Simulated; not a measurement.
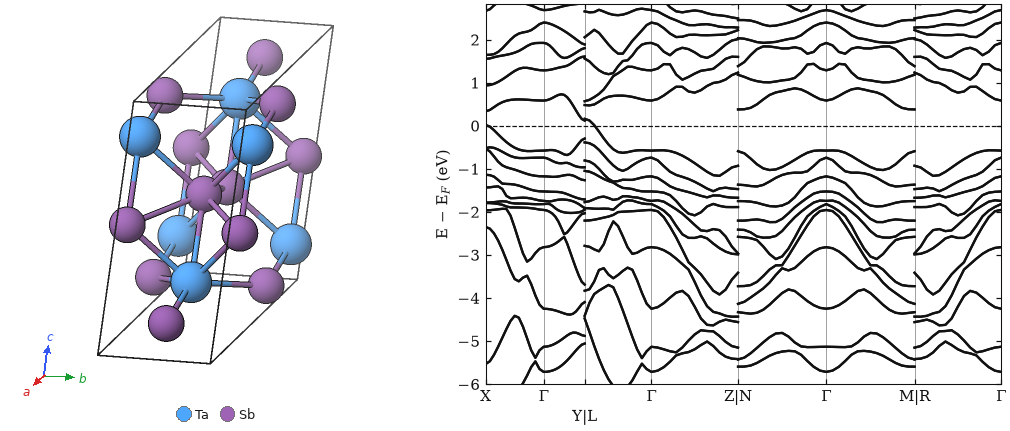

Band structure, beside the structure. Energies are counted from the Fermi level.

System: TaSb₂, space group C2/m (No. 12), 6 atoms in the primitive cell; a = 5.46 Å, b = 5.46 Å, c = 8.36 Å, α = 118.55°, β = 118.55°, γ = 39.58°.

Level of theory: PBEsol, built-in PAW, spin-orbit coupling, no magnetisation, 8×8×4 k mesh, 420 eV cutoff, Fermi-Dirac smearing of 0.05 eV.

> Is there a gap at the Fermi level?

A metal: 2 spinor bands cross the Fermi level along this path (the two partners of a degenerate pair count as two).

> Which levels at Γ lie nearest to the Fermi level?

At Γ the nearest levels lie 0.58 eV below and 0.58 eV above the Fermi level.

The bands overlap only a little at an even electron count, and semilocal functionals can close small gaps, so the real material need not be a metal. The PAW data sets were made with another functional. The cell is at −3 GPa in this functional. The cell is a database's computed one. In reduced coordinates of the cell that was run, X is (−0.5, −0.5, 0.5), Y is (0, 0, −0.5), L is (−0.5, −0.5, 0), Z is (0.5, 0, 0), N is (0, −0.5, 0.5), M is (0.5, 0, −0.5) and R is (0, −0.5, 0).

A run of the PBEsol band structure with spin-orbit coupling behind this (6 atoms in its input) took 9.3 min on one thread of Intel Xeon at 2.3 GHz, with a peak memory of 1.9 GiB. The command was `dft run input.yaml --threads 1 --pin off --max-ram 3584MiB --backend cpu --events-out ev --progress --plain --runs-dir out`. The host was shared with other jobs. The program was a development build.
